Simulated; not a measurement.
# As on the Al site in AlAs: how the atoms around it move

As on the Al site in AlAs, a crystal with space group F4̄3m: charge state −2, in a supercell of 54 atoms whose total spin moment was set to 2 μB. The atoms were relaxed with PBE.

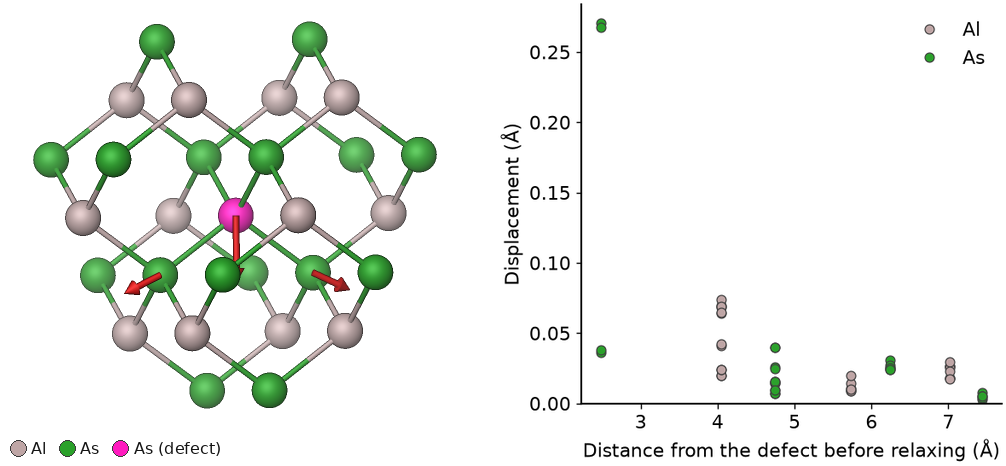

Left: the surroundings of the defect before relaxing, with arrows 4 times as long as the displacements. Right: how far each other atom moves.

The nearest neighbours of the As atom are four As. Their distance from it grows from 2.48 to 2.62 Å on average. They don't all do so alike: afterwards they lie between 2.54 and 2.71 Å away. As itself leaves the site's centre by 0.41 Å. The largest displacement of another atom is 0.27 Å; beyond 6.1 Å, half the shortest distance between a defect and its periodic image, no atom moves by more than 0.04 Å.

Measured cost: 2.2 min on 4 threads of Arm Neoverse V2, shared host (relaxation of atoms, PBE, spin-polarised, Al13As14, 54 atoms, charge -2, k-mesh 1×1×1, cutoff 420 eV).
